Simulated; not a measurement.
**C2H6AlClO: molecular dynamics (part 1 of 2)**

- system: C2H6AlClO
- method: RKS r2SCAN-rvv10/def2-SVP

The geometry comes from this level: PBE0-D4/def2-TZVP.

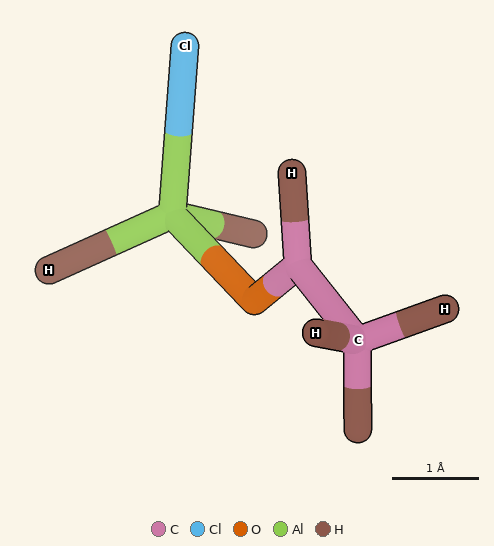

Fig. 1: The structure as given in the input (stick view, seen at a tilt). Sticks mark near contacts. Bond lengths as drawn: Al–Cl 2.16 Å, Al–H 1.58 Å, Al–O 1.95 Å, C–C 1.47 Å, C–H 1.09 to 1.10 Å and C–O 1.22 Å.

Input
```yaml
crystal:
  periodic: [false, false, false]
  atoms:
    - {symbol: C, position_ang: [-1.184313, -1.442271, 0.766639]}
    - {symbol: C, position_ang: [-0.224690, -0.365257, 0.474162]}
    - {symbol: Cl, position_ang: [2.053506, 1.960375, 0.680502]}
    - {symbol: O, position_ang: [-0.064136, 0.082702, -0.651640]}
    - {symbol: Al, position_ang: [1.150398, 1.500007, -1.227975]}
    - {symbol: H, position_ang: [-0.646584, -2.274199, 1.233849]}
    - {symbol: H, position_ang: [-1.707035, -1.774671, -0.127698]}
    - {symbol: H, position_ang: [-1.894382, -1.083371, 1.519501]}
    - {symbol: H, position_ang: [0.372069, 0.055474, 1.296928]}
    - {symbol: H, position_ang: [0.114269, 2.588704, -1.731023]}
    - {symbol: H, position_ang: [2.096300, 0.695506, -2.212742]}
basis:
  gaussian: {orbitals: def2-SVP}
hamiltonian: {xc: {name: r2SCAN}, dispersion: rvv10}
md: {timestep: 2 fs, n_steps: 30, ensemble: nvt_nose_hoover, temperature: 1000, initial_velocities: maxwell_boltzmann, seed: 216}
```

Machine: 4 threads of Arm Neoverse V2, 23 GiB of memory available, shared host.

Launch command:
```bash
dft run in.yaml --threads 4 --pin off --events-out ev --progress --plain --max-ram 10444MiB
```

Output
```
Functional definition: r2SCAN+rVV10
  name "r2SCAN+rVV10"
  cite "Furness, Kaplan, Ning, Perdew & Sun, J. Phys. Chem. Lett. 11, 8208 (2020) doi:10.1021/acs.jpclett.0c02405"
  cite "Furness, Kaplan, Ning, Perdew & Sun, J. Phys. Chem. Lett. 11, 9248 (2020) doi:10.1021/acs.jpclett.0c03077"
  cite "Vydrov & Van Voorhis, J. Chem. Phys. 133, 244103 (2010) doi:10.1063/1.3521275"
  cite "Sabatini, Gorni & de Gironcoli, Phys. Rev. B 87, 041108(R) (2013) doi:10.1103/PhysRevB.87.041108"
  cite "Ning et al., Phys. Rev. B 106, 075422 (2022) doi:10.1103/PhysRevB.106.075422"
  parent "r2scan"
  parameter k0 = 0.174
  parameter k1 = 0.065
  parameter a1 = 4.9479
  exchange = r2scan_x(k0 = k0, k1 = k1, a1 = a1)
  correlation = r2scan_c + rvv10(11.95, 0.0093)
1195 factors; their error is unknown
mean field evaluation 1: about -23320.2900 eV, gradient 4.7e1 eV
mean field evaluation 2: about -23316.0630 eV, gradient 6.7e1 eV
mean field evaluation 4: about -23325.2098 eV, gradient 3.2e0 eV
mean field evaluation 8: about -23325.2401 eV, gradient 4.9e-2 eV
mean field evaluation 16: about -23325.1801 eV, gradient 1.0e-4 eV
mean field -23325.18014744 eV, -857.1845600436 hartree, gradient 2.1e-5 eV, S^2 0.000000; 0 other end points of the search recorded, 0 dependent functions left out
the calculation of the forces begins
reference -23325.18015976 eV, -857.1845604962 hartree; 28, 28 occupied and 80, 80 virtual orbitals, 1195 factors
md step     0: t =     0.00 fs  T =  1000.0 K  F+E_penalty+E_count = -23325.18014744 eV  E_kin = 1.163340 eV  conserved = -23324.01680745 eV  (29 SCF iters)
these checks for a lower state are left out or cut short: starts, cluster_reference, orbital_swaps, neighbouring_geometries, increment
1195 factors; their error is unknown
mean field -23324.46337683 eV, -857.1582192094 hartree, gradient 8.5e-6 eV, S^2 0.000000; 0 other end points of the search recorded, 0 dependent functions left out
the calculation of the forces begins
reference -23324.46338925 eV, -857.1582196659 hartree; 28, 28 occupied and 80, 80 virtual orbitals, 1195 factors
md step     1: t =     2.00 fs  T =   538.0 K  F+E_penalty+E_count = -23324.46337683 eV  E_kin = 0.625884 eV  conserved = -23323.83752126 eV  (30 SCF iters)
[... from here on the SCF iterations and repeated set-up lines of each step are left out, up to the last step ...]
md step     2: t =     4.00 fs  T =   485.8 K  F+E_penalty+E_count = -23324.46997793 eV  E_kin = 0.565122 eV  conserved = -23323.90510481 eV  (29 SCF iters)
md step     3: t =     6.00 fs  T =   653.5 K  F+E_penalty+E_count = -23324.70135884 eV  E_kin = 0.760281 eV  conserved = -23323.94184212 eV  (29 SCF iters)
md step     4: t =     8.00 fs  T =   582.1 K  F+E_penalty+E_count = -23324.55182113 eV  E_kin = 0.677214 eV  conserved = -23323.87613531 eV  (30 SCF iters)
md step     5: t =    10.00 fs  T =   525.8 K  F+E_penalty+E_count = -23324.56557977 eV  E_kin = 0.611683 eV  conserved = -23323.95632514 eV  (31 SCF iters)
md step     6: t =    12.00 fs  T =   213.2 K  F+E_penalty+E_count = -23324.06234632 eV  E_kin = 0.247977 eV  conserved = -23323.81755259 eV  (30 SCF iters)
md step     7: t =    14.00 fs  T =   418.8 K  F+E_penalty+E_count = -23324.41946313 eV  E_kin = 0.487203 eV  conserved = -23323.93633974 eV  (31 SCF iters)
md step     8: t =    16.00 fs  T =   590.0 K  F+E_penalty+E_count = -23324.59878035 eV  E_kin = 0.686409 eV  conserved = -23323.91814347 eV  (32 SCF iters)
md step     9: t =    18.00 fs  T =   578.7 K  F+E_penalty+E_count = -23324.56655480 eV  E_kin = 0.673199 eV  conserved = -23323.90131910 eV  (29 SCF iters)
md step    10: t =    20.00 fs  T =   490.0 K  F+E_penalty+E_count = -23324.51925907 eV  E_kin = 0.570085 eV  conserved = -23323.95935770 eV  (30 SCF iters)
md step    11: t =    22.00 fs  T =   267.2 K  F+E_penalty+E_count = -23324.12260400 eV  E_kin = 0.310899 eV  conserved = -23323.82364199 eV  (30 SCF iters)
md step    12: t =    24.00 fs  T =   705.6 K  F+E_penalty+E_count = -23324.79427423 eV  E_kin = 0.820859 eV  conserved = -23323.98795514 eV  (29 SCF iters)
md step    13: t =    26.00 fs  T =   744.2 K  F+E_penalty+E_count = -23324.78807476 eV  E_kin = 0.865785 eV  conserved = -23323.94092042 eV  (28 SCF iters)
md step    14: t =    28.00 fs  T =   410.1 K  F+E_penalty+E_count = -23324.31053342 eV  E_kin = 0.477132 eV  conserved = -23323.85544892 eV  (32 SCF iters)
md step    15: t =    30.00 fs  T =   462.7 K  F+E_penalty+E_count = -23324.44793030 eV  E_kin = 0.538271 eV  conserved = -23323.93454015 eV  (31 SCF iters)
md step    16: t =    32.00 fs  T =   436.5 K  F+E_penalty+E_count = -23324.35546360 eV  E_kin = 0.507789 eV  conserved = -23323.87571336 eV  (32 SCF iters)
md step    17: t =    34.00 fs  T =   668.6 K  F+E_penalty+E_count = -23324.67183004 eV  E_kin = 0.777777 eV  conserved = -23323.92628052 eV  (30 SCF iters)
md step    18: t =    36.00 fs  T =   775.2 K  F+E_penalty+E_count = -23324.83155454 eV  E_kin = 0.901785 eV  conserved = -23323.96772035 eV  (30 SCF iters)
md step    19: t =    38.00 fs  T =   359.4 K  F+E_penalty+E_count = -23324.24304744 eV  E_kin = 0.418088 eV  conserved = -23323.86756454 eV  (29 SCF iters)
md step    20: t =    40.00 fs  T =   410.5 K  F+E_penalty+E_count = -23324.33384317 eV  E_kin = 0.477560 eV  conserved = -23323.90228978 eV  (31 SCF iters)
md step    21: t =    42.00 fs  T =   631.4 K  F+E_penalty+E_count = -23324.63395668 eV  E_kin = 0.734494 eV  conserved = -23323.95038294 eV  (32 SCF iters)
md step    22: t =    44.00 fs  T =   584.5 K  F+E_penalty+E_count = -23324.52793284 eV  E_kin = 0.680007 eV  conserved = -23323.90482560 eV  (30 SCF iters)
md step    23: t =    46.00 fs  T =   449.4 K  F+E_penalty+E_count = -23324.38820818 eV  E_kin = 0.522766 eV  conserved = -23323.92765486 eV  (29 SCF iters)
md step    24: t =    48.00 fs  T =   180.2 K  F+E_penalty+E_count = -23323.99386006 eV  E_kin = 0.209622 eV  conserved = -23323.84985569 eV  (31 SCF iters)
md step    25: t =    50.00 fs  T =   349.4 K  F+E_penalty+E_count = -23324.24711991 eV  E_kin = 0.406478 eV  conserved = -23323.90935753 eV  (30 SCF iters)
md step    26: t =    52.00 fs  T =   532.6 K  F+E_penalty+E_count = -23324.46758552 eV  E_kin = 0.619546 eV  conserved = -23323.92219744 eV  (30 SCF iters)
md step    27: t =    54.00 fs  T =   581.9 K  F+E_penalty+E_count = -23324.50304650 eV  E_kin = 0.676902 eV  conserved = -23323.90745361 eV  (30 SCF iters)
md step    28: t =    56.00 fs  T =   523.9 K  F+E_penalty+E_count = -23324.44552733 eV  E_kin = 0.609469 eV  conserved = -23323.92471369 eV  (29 SCF iters)
md step    29: t =    58.00 fs  T =   477.8 K  F+E_penalty+E_count = -23324.31621184 eV  E_kin = 0.555901 eV  conserved = -23323.85586892 eV  (29 SCF iters)
these checks for a lower state are left out or cut short: starts, cluster_reference, orbital_swaps, neighbouring_geometries, increment
1195 factors; their error is unknown
mean field -23324.77754528 eV, -857.1697646870 hartree, gradient 1.5e-5 eV, S^2 0.000000; 0 other end points of the search recorded, 0 dependent functions left out
the calculation of the forces begins
reference -23324.77755764 eV, -857.1697651411 hartree; 28, 28 occupied and 80, 80 virtual orbitals, 1195 factors
1195 factors; their error is unknown
mean field evaluation 256: about -23324.8351 eV, gradient 1.8e-1 eV
mean field -23324.77754528 eV, -857.1697646870 hartree, gradient 1.9e-5 eV, S^2 0.000000; 1 other end points of the search recorded, 0 dependent functions left out
the calculation of the forces begins
reference -23324.77755764 eV, -857.1697651411 hartree; 28, 28 occupied and 80, 80 virtual orbitals, 1195 factors
md step    30: t =    60.00 fs  T =   805.0 K  F+E_penalty+E_count = -23324.77754528 eV  E_kin = 0.936507 eV  conserved = -23323.94576500 eV  (29 SCF iters)
```

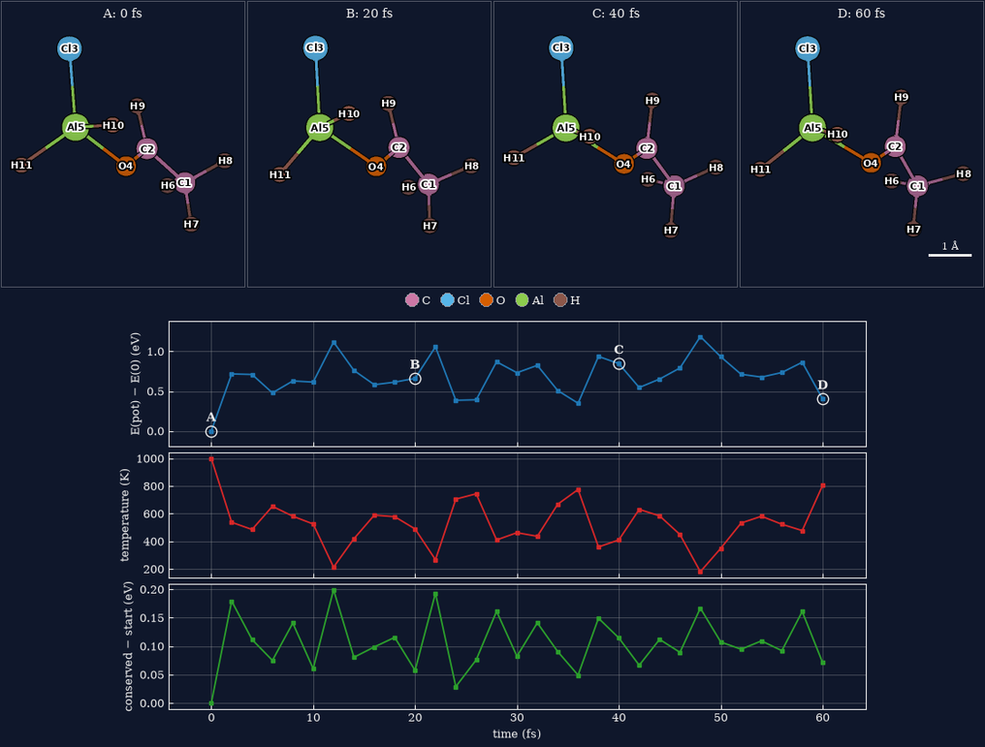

Fig. 2: Frames of the molecular dynamics (ball-and-stick, seen at a tilt) above the curves, on which the letters mark them. The trajectory kept here has 31 frames over 60 fs. The temperature starts at 1000 K, ranges from 180 to 1000 K and averages 514 K over the second half. The potential energy ends 0.403 eV above its first value. The conserved quantity stays within 0.2 eV. After an unweighted best fit of the last frame on the first, the root-mean-square displacement is 0.31 Å, and H9 has moved furthest (0.55 Å).

```
Total energy: -23324.77755764 eV, -857.1697651411 hartree
Atom 0 at    -1.032509    -1.585675     0.713710 Å, force    -1.166302     0.765761     1.311452 eV/Å
Atom 1 at    -0.426073    -0.224316     0.498160 Å, force    -0.371670    -0.321219     4.114773 eV/Å
Atom 2 at     2.082841     1.951209     0.672792 Å, force    -0.144922     0.115149     0.032502 eV/Å
Atom 3 at    -0.185451     0.204288    -0.595378 Å, force     0.627821     0.625524    -1.962664 eV/Å
Atom 4 at     1.188000     1.467354    -1.231014 Å, force     0.752541    -0.891895    -0.302243 eV/Å
Atom 5 at    -0.257359    -2.236250     1.150013 Å, force     0.159325     0.041851     0.090569 eV/Å
Atom 6 at    -1.326911    -2.004115    -0.253331 Å, force    -0.305415    -0.114910    -0.030011 eV/Å
Atom 7 at    -1.895805    -1.564227     1.524752 Å, force     1.512075     0.039742    -1.651350 eV/Å
Atom 8 at    -0.148552     0.426041     1.476567 Å, force    -0.355132    -1.190394    -1.810864 eV/Å
Atom 9 at     0.335227     2.473524    -2.026990 Å, force    -0.377715     0.598987    -0.148635 eV/Å
Atom 10 at     2.106131     0.408383    -2.087946 Å, force    -0.330605     0.331404     0.356472 eV/Å
Dipole moment:    -0.873429    -0.869968     0.590888 e Å
```

Trajectory as extended XYZ (Å, eV, eV/Å), 31 frames, from step=0 to step=30
```
11
Properties=species:S:1:pos:R:3:forces:R:3 step=0 time_fs=0.0 energy=-23325.18015 temperature=1000.0
C    -1.1843   -1.4423    0.7666    0.1147   0.1263  -0.0298
C    -0.2247   -0.3653    0.4742   -0.2810  -0.3917   0.3933
Cl    2.0535    1.9604    0.6805    0.0314   0.0027   0.1199
O    -0.0641    0.0827   -0.6516    0.0924   0.2636  -0.6710
Al    1.1504    1.5000   -1.2280    0.0705   0.1072  -0.1338
H    -0.6466   -2.2742    1.2338    0.1245  -0.2253   0.1460
H    -1.7070   -1.7747   -0.1277   -0.1521  -0.0905  -0.2821
H    -1.8944   -1.0834    1.5195   -0.1865   0.0722   0.2173
H     0.3721    0.0555    1.2969    0.2259   0.1573   0.3186
H     0.1143    2.5887   -1.7310   -0.0504   0.0181  -0.0320
H     2.0963    0.6955   -2.2127    0.0106  -0.0400  -0.0463
11
Properties=species:S:1:pos:R:3:forces:R:3 step=1 time_fs=2.0 energy=-23324.46338 temperature=538.0
C    -1.1905   -1.4427    0.7591    4.4514  -1.4075   0.9855
C    -0.2146   -0.3601    0.4733   -2.5325  -1.5514  -0.1758
Cl    2.0534    1.9630    0.6805    0.1093  -0.0974   0.1458
O    -0.0809    0.0804   -0.6442    0.6044   0.6440  -1.8166
Al    1.1561    1.4991   -1.2328    1.2696  -1.4617   1.5728
H    -0.5812   -2.3046    1.2716   -1.0208   1.1908  -0.9026
H    -1.6875   -1.7671   -0.0852   -1.0784  -0.9367  -2.2864
H    -1.8682   -1.1552    1.4742   -1.9486   1.0573   2.2860
H     0.2814    0.1012    1.2671    1.5235   0.9489   2.0153
H     0.2645    2.5234   -1.6261   -2.1826   2.3537  -1.0133
H     1.9960    0.7215   -2.2101    0.8047  -0.7400  -0.8108
11
Properties=species:S:1:pos:R:3:forces:R:3 step=2 time_fs=4.0 energy=-23324.46998 temperature=485.8
C    -1.1823   -1.4477    0.7547    1.7345  -1.5303   1.1065
C    -0.2126   -0.3599    0.4719   -2.1082  -0.3096   1.9836
Cl    2.0534    1.9655    0.6807    0.2012  -0.1857   0.1605
O    -0.0963    0.0797   -0.6412    0.9253   0.8137  -2.2874
Al    1.1636    1.4962   -1.2355    1.4176  -1.9197   2.0472
H    -0.5549   -2.2894    1.2748   -1.0727   1.0086  -0.9413
H    -1.7093   -1.7954   -0.1303    0.1001  -0.2270  -0.3957
H    -1.9166   -1.1865    1.5165   -0.1208   0.4446   0.3810
H     0.2490    0.1832    1.3145    0.5852  -0.2194   0.2569
H     0.3312    2.5481   -1.5600   -2.7185   3.1341  -1.1949
H     1.9265    0.7191   -2.2385    1.0562  -1.0093  -1.1162
11
Properties=species:S:1:pos:R:3:forces:R:3 step=3 time_fs=6.0 energy=-23324.70136 temperature=653.5
C    -1.1686   -1.4577    0.7538   -1.8055  -0.4397   0.2473
C    -0.2174   -0.3607    0.4769   -1.4953   1.2152   2.7019
Cl    2.0537    1.9678    0.6810    0.2638  -0.2568   0.1387
O    -0.1094    0.0809   -0.6436    1.0304   0.6510  -1.6641
Al    1.1732    1.4905   -1.2352   -0.1621   0.0273   0.7453
H    -0.5697   -2.2356    1.2419   -0.0362  -0.5694  -0.0198
H    -1.7273   -1.8325   -0.1906    1.0971   0.5137   1.3741
H    -1.9697   -1.2008    1.5733    1.4477  -0.0297  -1.3196
H     0.2391    0.2569    1.3717   -0.1372  -1.2983  -1.2395
H     0.2938    2.6929   -1.5397   -0.7747   0.6807  -0.4823
H     1.8974    0.6780   -2.3097    0.5721  -0.4941  -0.4819
11
Properties=species:S:1:pos:R:3:forces:R:3 step=4 time_fs=8.0 energy=-23324.55182 temperature=582.1
C    -1.1607   -1.4690    0.7537   -3.1080   1.2235  -0.6226
C    -0.2271   -0.3577    0.4906   -1.2839   1.8171   1.3482
Cl    2.0542    1.9699    0.6815    0.2879  -0.3106   0.0941
O    -0.1200    0.0837   -0.6501    0.9858   0.2661  -0.3630
Al    1.1825    1.4848   -1.2338   -0.9997   1.0986  -0.4642
H    -0.5859   -2.2035    1.2083    1.2660  -2.2752   1.0650
H    -1.7033   -1.8498   -0.1982    1.0321   0.6053   1.4186
H    -1.9673   -1.2163    1.5797    1.4977  -0.0908  -1.4605
H     0.2238    0.2808    1.3815   -0.2081  -1.4166  -1.3398
H     0.2267    2.8638   -1.5378    0.5189  -1.1287  -0.0870
H     1.8902    0.6180   -2.3993    0.0112   0.2115   0.4110
11
Properties=species:S:1:pos:R:3:forces:R:3 step=5 time_fs=10.0 energy=-23324.56558 temperature=525.8
C    -1.1627   -1.4764    0.7517    0.4994   0.0549   0.7877
C    -0.2408   -0.3487    0.5086   -1.5146   1.0514  -1.2690
Cl    2.0550    1.9716    0.6821    0.2893  -0.3545   0.0508
O    -0.1283    0.0871   -0.6575    0.8674  -0.0673   0.8900
Al    1.1904    1.4807   -1.2331   -1.2532   1.2895  -1.0739
H    -0.5536   -2.2586    1.2154    0.1029  -0.4931   0.1189
H    -1.6397   -1.8440   -0.1515   -0.0668  -0.0294  -0.3864
H    -1.9076   -1.2352    1.5301    0.0444   0.1971  -0.0579
H     0.2006    0.2506    1.3399    0.3351  -0.4910  -0.0691
H     0.1795    2.9916   -1.5392    0.9704  -1.8098   0.0301
H     1.8834    0.5661   -2.4733   -0.2744   0.6522   0.9787
11
Properties=species:S:1:pos:R:3:forces:R:3 step=6 time_fs=12.0 energy=-23324.06235 temperature=213.2
C    -1.1632   -1.4836    0.7521    4.6575  -1.0154   1.2516
C    -0.2594   -0.3364    0.5225   -1.9894  -0.5885  -4.1348
Cl    2.0562    1.9729    0.6827    0.2847  -0.3904   0.0198
O    -0.1345    0.0904   -0.6627    0.6685  -0.2038   1.7257
Al    1.1965    1.4784   -1.2339   -1.3570   1.2890  -1.2382
H    -0.5173   -2.3326    1.2271   -0.9024   1.1643  -0.6281
H    -1.5786   -1.8393   -0.1196   -1.1824  -0.7984  -2.3935
H    -1.8462   -1.2466    1.4782   -2.2443   0.7049   2.2397
H     0.1903    0.2015    1.2957    1.3190   1.0249   1.9317
H     0.1693    3.0502   -1.5395    1.0718  -1.9884   0.0501
H     1.8661    0.5392   -2.5098   -0.3260   0.8017   1.1761
11
Properties=species:S:1:pos:R:3:forces:R:3 step=7 time_fs=14.0 energy=-23324.41946 temperature=418.8
C    -1.1486   -1.4941    0.7566    1.8473  -1.3447   0.5406
C    -0.2845   -0.3260    0.5232   -0.3551  -0.0054  -2.9895
Cl    2.0577    1.9738    0.6834    0.2948  -0.4083   0.0082
O    -0.1391    0.0932   -0.6638    0.3875  -0.1422   1.9458
Al    1.2007    1.4780   -1.2365   -1.4211   1.3291  -1.0728
H    -0.5156   -2.3621    1.2147   -0.8176   1.3695  -0.5192
H    -1.5627   -1.8652   -0.1794   -0.3615   0.0748  -0.1807
H    -1.8706   -1.2311    1.5121   -0.7890   0.0075   0.5417
H     0.2304    0.1916    1.3255    0.4147   0.3344   0.6490
H     0.2003    3.0327   -1.5378    1.0025  -1.9122   0.0273
H     1.8363    0.5429   -2.5013   -0.2026   0.6977   1.0497
11
Properties=species:S:1:pos:R:3:forces:R:3 step=8 time_fs=16.0 energy=-23324.59878 temperature=590.0
C    -1.1282   -1.5090    0.7629   -2.0742   0.0284  -0.4383
C    -0.3107   -0.3156    0.5143    1.5689   0.5946  -0.6319
Cl    2.0594    1.9742    0.6840    0.3076  -0.4205   0.0117
O    -0.1427    0.0956   -0.6602    0.1193   0.0700   1.5796
Al    1.2029    1.4795   -1.2407   -1.3828   1.3269  -0.5015
H    -0.5451   -2.3391    1.1825    0.2798   0.0831   0.3043
H    -1.5607   -1.8883   -0.2461    0.2969   0.7079   1.6702
H    -1.9253   -1.2152    1.5668    1.0162  -0.6890  -1.3371
H     0.2865    0.1945    1.3801   -0.9245  -0.5377  -1.1463
H     0.2696    2.9419   -1.5352    0.6868  -1.4563  -0.0598
H     1.7987    0.5733   -2.4526    0.1061   0.2926   0.5491
11
Properties=species:S:1:pos:R:3:forces:R:3 step=9 time_fs=18.0 energy=-23324.56656 temperature=578.7
C    -1.1143   -1.5238    0.7677   -3.8781   2.1081  -1.3550
C    -0.3319   -0.3032    0.5033    2.2670  -0.0087   0.8713
Cl    2.0616    1.9742    0.6847    0.3034  -0.4264   0.0167
O    -0.1461    0.0982   -0.6527   -0.0370   0.4133   0.6760
Al    1.2031    1.4829   -1.2455   -0.9127   0.7249   0.6375
H    -0.5641   -2.3129    1.1618    1.5820  -1.5825   1.2042
H    -1.5473   -1.8843   -0.2489    0.2580   0.5789   1.7008
H    -1.9412   -1.2257    1.5703    1.3480  -0.8014  -1.5825
H     0.3072    0.1768    1.3909   -1.3119  -0.4959  -1.4893
H     0.3654    2.7951   -1.5348   -0.2290  -0.0600  -0.3347
H     1.7651    0.6150   -2.3828    0.6104  -0.4503  -0.3450
```

The run behind this (11 atoms in its input) took 1.9 min (wall time) on 4 threads of Arm Neoverse V2. The machine was shared with other jobs. The program was a development build.
